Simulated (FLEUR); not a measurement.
**Energy mapping worked by hand: EuS**

Aim: get Heisenberg couplings of EuS from the energies of collinear orders, with pencil and paper, and test them on an order left out of the fit.

Program: FLEUR MaX-R8.1. Level of theory: LDA (VWN) with U = 4.02 eV, J = 0.7 eV on Eu f; all-electron FLAPW, Dirac cores, scalar-relativistic bands. Results are calculated unless marked as measured.

**What experiment says.**

“Interlayer coupling in EuS/SrS, EuS/PbSe and EuS/PbTe magnetic semiconductor superlatices” (2008, arxiv:0809.2529) quotes from earlier work for EuS, rocksalt (bulk EuS, quoted from earlier work): ordering temperature (Curie temperature, unpressurised) 16.6 K [Literature value quoted from a cited high-pressure neutron diffraction study.].

The database entry behind the starting cell differs from later determinations by our own check (0.1 to 0.3 % short, probably kX units), so it need not match the best structure at ambient conditions.

### 1. The structure

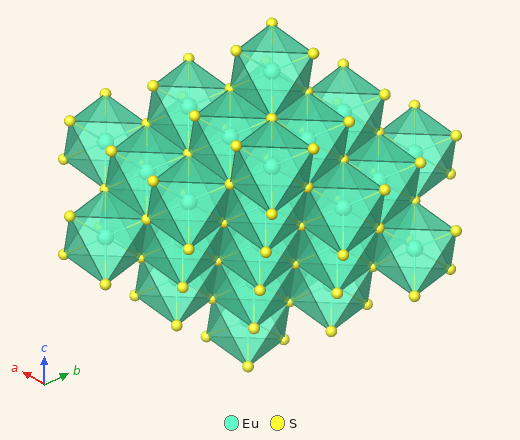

The cell as given, from a free direction (europium green, sulfur yellow). 2×2×1 cells are drawn. This picture shows the conventional cell, with its axes. Some periodic images of atoms are drawn too.

Coordinates:

```
Eu S
1.0
     0.00000    2.97850    2.97850
     2.97850    0.00000    2.97850
     2.97850    2.97850    0.00000
Eu S
1 1
Direct
  0.00000 0.00000 0.00000
  0.50000 0.50000 0.50000
```

### 2. The parallel order

All energies count from this run. A Hubbard U acts on the open shell, since semilocal functionals spread its electrons too much.

The file n_mmp_mat seeds the f occupations with whole cubic orbitals by Hund's first rule, so that the U acts from the first pass. inpgen writes inp.xml from crystal.txt; cutoffs, mixing, functional, smearing and local orbitals are then set in the file. The k list default-1 (kpts.xml, not shown) is a Γ-centred 6×6×6 mesh; where the ranks do not divide the number of points, some are split in two of half the weight.

File inp.xml:

```
<?xml version="1.0" encoding="UTF-8" standalone="no"?>
<fleurInput fleurInputVersion="0.39">
   <comment>
      EuS
   </comment>
   <calculationSetup>
      <cutoffs Kmax="3.6" Gmax="10.8" GmaxXC="10.8" numbands="0"/>
      <scfLoop itmax="130" minDistance="0.0001" maxIterBroyd="15" imix="Anderson" alpha="0.05" precondParam="0.0" spinf="2.0" sdNocoIR="T"/>
      <coreElectrons ctail="T" frcor="F" kcrel="0" coretail_lmax="0"/>
      <xcFunctional name="vwn" relativisticCorrections="F"/>
      <magnetism jspins="2"/>
      <soc l_soc="F" theta="0.0" phi="0.0" spav="F"/>
      <expertModes spex="0" secvar="F"/>
      <geometryOptimization l_f="F" forcealpha="1.0" forcemix="BFGS" epsdisp="0.00001" epsforce="0.00001"/>
      <ldaU l_linMix="F" mixParam="0.05" spinf="1.0"/>
   </calculationSetup>
   <cell>
      <bzIntegration valenceElectrons="23.0" mode="hist" fermiSmearingEnergy="0.00110248">
         <kPointListSelection listName="default-1"/>
         <xi:include xmlns:xi="http://www.w3.org/2001/XInclude" href="kpts.xml"> </xi:include>
      </bzIntegration>
      <xi:include xmlns:xi="http://www.w3.org/2001/XInclude" href="sym.xml"> </xi:include>
      <bulkLattice scale="1.0">
         <bravaisMatrix>
            <row-1>    0.0000000000000000     5.6285492621210995     5.6285492621210995</row-1>
            <row-2>    5.6285492621210995     0.0000000000000000     5.6285492621210995</row-2>
            <row-3>    5.6285492621210995     5.6285492621210995     0.0000000000000000</row-3>
         </bravaisMatrix>
      </bulkLattice>
   </cell>
   <atomSpecies>
      <species name="Europium (7.000" element="Eu" atomicNumber="63">
         <mtSphere radius="2.8" gridPoints="925" logIncrement="0.014"/>
         <atomicCutoffs lmax="10" lnonsphr="8"/>
         <electronConfig flipSpins="F">
            <coreConfig>(1s1/2) (2s1/2) (2p1/2) (2p3/2) (3s1/2) (3p1/2) (3p3/2) (4s1/2) (3d3/2) (3d5/2) (4p1/2) (4p3/2) (4d3/2) (4d5/2)</coreConfig>
            <valenceConfig>(5s1/2) (5p1/2) (5p3/2) (6s1/2) (4f5/2) (4f7/2)</valenceConfig>
            <stateOccupation state="(4f5/2)" spinUp="3.0" spinDown="0.0"/>
            <stateOccupation state="(4f7/2)" spinUp="4.0" spinDown="0.0"/>
         </electronConfig>
         <energyParameters s="6" p="6" d="5" f="4"/>
         <ldaU l="3" U="4.02" J="0.7" l_amf="F"/>
         <lo type="SCLO" l="0" n="5" eDeriv="0"/>
         <lo type="SCLO" l="1" n="5" eDeriv="0"/>
      </species>
      <species name="Sulfur (S)" element="S" atomicNumber="16">
         <mtSphere radius="2.17" gridPoints="717" logIncrement="0.016"/>
         <atomicCutoffs lmax="8" lnonsphr="6"/>
         <electronConfig flipSpins="F">
            <coreConfig>(1s1/2) (2s1/2) (2p1/2) (2p3/2)</coreConfig>
            <valenceConfig>(3s1/2) (3p1/2) (3p3/2)</valenceConfig>
            <stateOccupation state="(3p1/2)" spinUp="0.666667" spinDown="0.666667"/>
            <stateOccupation state="(3p3/2)" spinUp="1.333333" spinDown="1.333333"/>
         </electronConfig>
         <energyParameters s="3" p="3" d="3" f="4"/>
      </species>
   </atomSpecies>
   <atomGroups>
      <atomGroup species="Europium (7.000">
         <relPos label="                   1">.0000000000 .0000000000 .0000000000</relPos>
         <force calculate="T" relaxXYZ="TTT"/>
      </atomGroup>
      <atomGroup species="Sulfur (S)">
         <relPos label="                   2">1.000/2.000 1.000/2.000 1.000/2.000</relPos>
         <force calculate="T" relaxXYZ="TTT"/>
      </atomGroup>
   </atomGroups>
   <output dos="F" band="F" slice="F">
      <bandDOS minEnergy="-.5*Htr" maxEnergy="0.5*Htr" sigma="0.015" storeEVData="T"/>
      <plotting iplot="0" polar="F">
         <plot TwoD="T" vec1="  1.0  0.0  0.0" vec2="  0.0  1.0  0.0" vec3="  0.0  0.0  1.0" zero="  0.0  0.0  0.0" file="plot"/>
      </plotting>
      <moessbauerParams electricFieldGradient="F" isomerShift="F" coreHyperfine="F" valenceHyperfine="F"/>
   </output>
</fleurInput>
```

File crystal.txt:

```
EuS
&input film=F cartesian=F /
0.00000000000  2.97850000000  2.97850000000
2.97850000000  0.00000000000  2.97850000000
2.97850000000  2.97850000000  0.00000000000
1.8897261246
1.0 1.0 1.0

2
63 0.00000000000  0.00000000000  0.00000000000 : 7.000
16 0.50000000000  0.50000000000  0.50000000000

&kpt div1=6 div2=6 div3=6 gamma=T /
```

Run with:

```sh
$ OMP_NUM_THREADS=1 inpgen -f crystal.txt > inpgen.log  # inp.xml is then edited as shown
$ OMP_NUM_THREADS=1 mpirun -n 4 fleur_MPI > fleur.log
```

The log of the run:

```text
Welcome to FLEUR        (www.flapw.de)
      MaX-Release 8.1          (www.max-centre.eu)

 ========== k-point set info ==========
 Selected k-point list: default-1
 k-point list type: mesh
 6 x 6 x 6
 Number of k points: 16

 [... set-up left out ...]
 Iteration:     1   Distance:       8.47539519 me/bohr^3
 Iteration:     2   Distance:       6.59082077 me/bohr^3
 Iteration:     3   Distance:       3.85165646 me/bohr^3
 Iteration:     4   Distance:       3.20662421 me/bohr^3
 Iteration:     5   Distance:       2.00007663 me/bohr^3
[...]
[... left out ...]
            <freeEnergy value="-11243.2861843820"/>
            <extrapolationTo0K value="-11243.2861746657"/>
         </totalEnergy>
         [... left out ...]
         <ldaUDensityMatrixConvergence>
            <distance spin="1" distance="0.000007"/>
            <distance spin="2" distance="0.000000"/>
         </ldaUDensityMatrixConvergence>
         <densityConvergence units="me/bohr^3">
            <chargeDensity spin="1" distance="0.0000816109"/>
            <chargeDensity spin="2" distance="0.0000405893"/>
            <overallChargeDensity distance="0.0000980441"/>
            <spinDensity distance="0.0000836840"/>
         </densityConvergence>
      </iteration>
```

Elapsed: 9.1 s, on 4 MPI ranks of Intel Xeon Platinum 8559C (Emerald Rapids), shared host; peak memory 0.25 GiB; 35 s of CPU time.

Spin moment in the muffin-tin sphere by atom:

```tsv
atom	spin moment in the muffin-tin sphere (μB)
Eu1	6.90
S2	-0.06
```

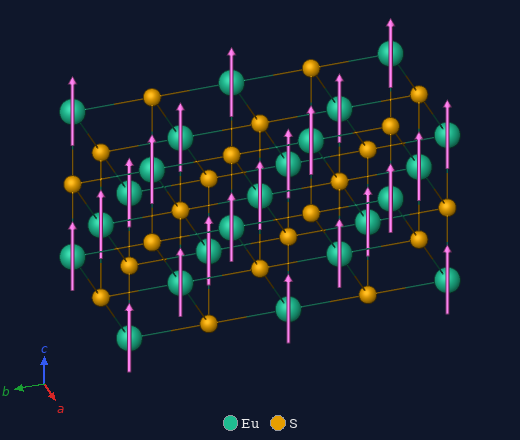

Spin moment in the muffin-tin sphere as arrows, the longest 6.90 μB. Up and down stand for the sign. Arrows give size and sign along the axis of quantisation, drawn up and down the page. 1×2×1 conventional cells are drawn. Some periodic images of atoms are drawn too.

Numbers from this step:

| Item | Value |
| --- | --- |
| free energy | -305945.4030 eV |
| program's band gap on this mesh (in a metal only a level spacing) | 0.1536 eV |
| magnetization | 7 μB |
| final state | ferromagnetic, with opposed induced moments |

After 17 cycles the largest moment stands at 6.90 μB.

### 3. The orders used for the fit

The other orders were run with the same settings, on meshes that hold the same points. Free energies are divided by the number of Eu atoms; q is in fractions of the reciprocal vectors of the first run's cell.

```tsv
order	atoms	mesh	free energy (eV)	eV per Eu	largest moment (μB)
F +	2	6×6×6	-305945.4030	-305945.4030	6.90
AF q=(0,1/2,1/2) +-	4	6×3×6	-611890.7772	-305945.3886	6.89
```

### 4. Counting neighbours

With E = −Σ J e_i·e_j over ordered pairs of unit vectors, turning a neighbour from parallel to opposed costs 2J a Eu atom. So an order lies 2 Σ n J over the parallel one, n being the opposed neighbours in each shell.

```tsv
shell	distance (Å)	neighbours	opposed in AF q=(0,1/2,1/2) +-	opposed in AF q=(0,0,1/2) +-
J1	4.21	12	8	6
J2	5.96	6	0	6
```

Only J1 is kept.

### 5. Solving

```
2 × 8 × J1 = +14.5 meV    (AF q=(0,1/2,1/2) +-)
J1 = +0.91 meV
```

### 6. The test

The couplings now give the orders that were left out:

```
2 × 6 × (+0.91) = +10.9 meV    (AF q=(0,0,1/2) +-)
```

The runs themselves:

```tsv
order	atoms	mesh	free energy (eV)	eV per Eu	largest moment (μB)	over the parallel order (meV)	foretold (meV)
AF q=(0,0,1/2) +-	4	6×6×3	-611890.7821	-305945.3910	6.90	+12.0	+10.9
```

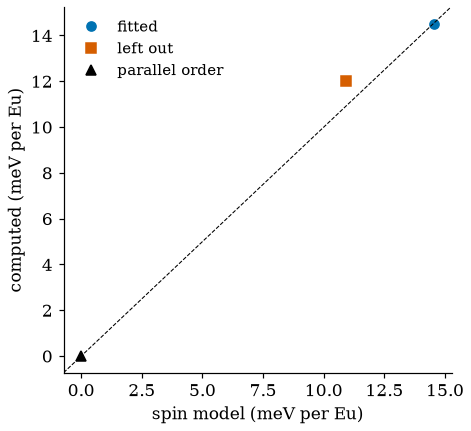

Computed energies of the orders against the model; the dashed line marks agreement.

### 7. Mean-field temperature

```
gain of F + over disorder = (12 − 2 × 0) × (+0.91) = 10.9 meV
T = 2 × 10.9 / (3 × 0.08617) = 84 K
```

### 8. Results

```yaml
effective_coupling_of_the_reversed_pairs_counted_on_j1_eu_eu_at_4p21_a: 0.91 meV
largest_miss_on_the_orders_left_out: 1.1 meV
mean_field_ordering_temperature: 84 K
```

What this shows: The model misses the order left out by 1.1 meV, 7.4 % of the largest distance from the parallel order, so it holds on this test. The largest moments of the orders differ by 0.14 % of the greatest. One difference fixes one number: it sums all reversed shells and need not be the coupling of the nearest one, even in sign. Mean field overstates the temperature of the model, and classical spins understate it for small quantum spins, by up to the factor (S+1)/S. The f shell is half filled, so the spin-only picture is fair.

Calculation against experiment:

```
                             quantity  measured  LDA (VWN) with U = 4.02 eV, J = 0.7 eV on Eu f
ordering temperature (mean field) (K)      16.6                                 84.5 (+408.9 %)
```

Measured values from arxiv:0809.2529 (2008).

Verdict: The ordering temperature is off by +408.9 %: a clear miss. No cell relaxation is part of this session.

[Logs and program files are shortened in this print: banners, set-up blocks, solver, clock and traceback lines can be left out without a mark of their own.]

[Logs are printed without paths, hosts, clocks, repeated set-up lines and the standing remarks that a program may print on its own settings, such as how far it seeks lower states.]

[Hosts, paths, dates, database ids (printed as entryN), source tags and the programs' standing remarks are cut or masked in the printed files.]

[Where a cell is said to come from a database of computed structures, the database is the Materials Project.]
